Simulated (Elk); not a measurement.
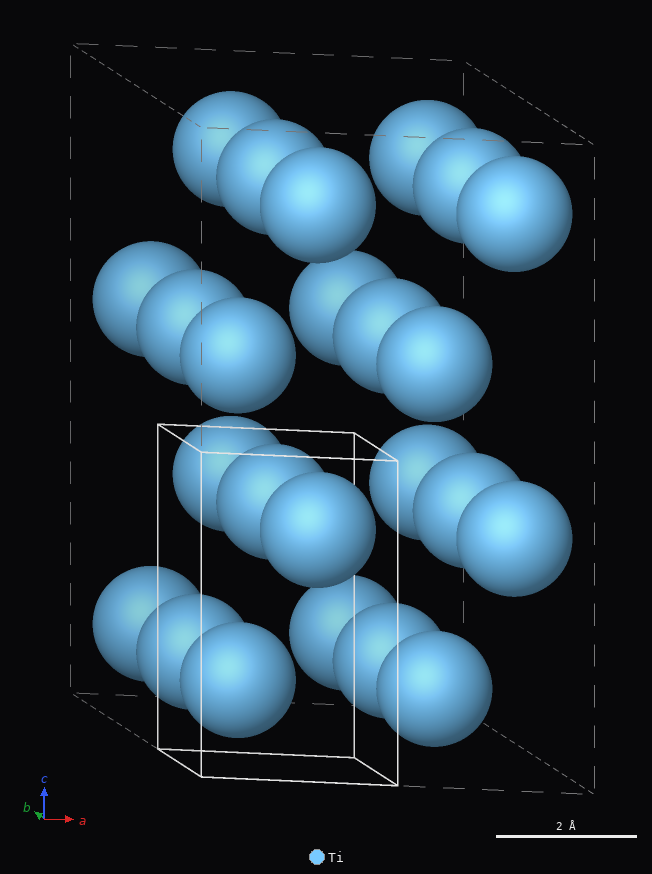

The image is a spheres-only drawing of a crystal, viewed slightly off an axis. A block of 2×3×2 cells is shown, with one conventional unit cell in solid outline. Cell: a = 2.950 Å, b = 2.950 Å, c = 4.686 Å, α = 90.00°, β = 90.00°, γ = 120.00°.

Notes on the structure:

- The element is titanium.
- The structure has P6_3/mmc (No. 194) symmetry and a primitive hexagonal lattice.
- It belongs to the family called hexagonal close-packed (Mg type).
- The cell holds two atoms.
- About every Ti there are twelve Ti in an anticuboctahedral arrangement at about 2.9 Å.

Origin of the cell: a structure as deposited in the Crystallography Open Database. Earlier steps of the study may have refined or changed the cell and positions. A calculation with Elk used it as input.

The Elk run behind this (2 atoms in its input) took 25 s of wall time on one thread (processor not recorded).
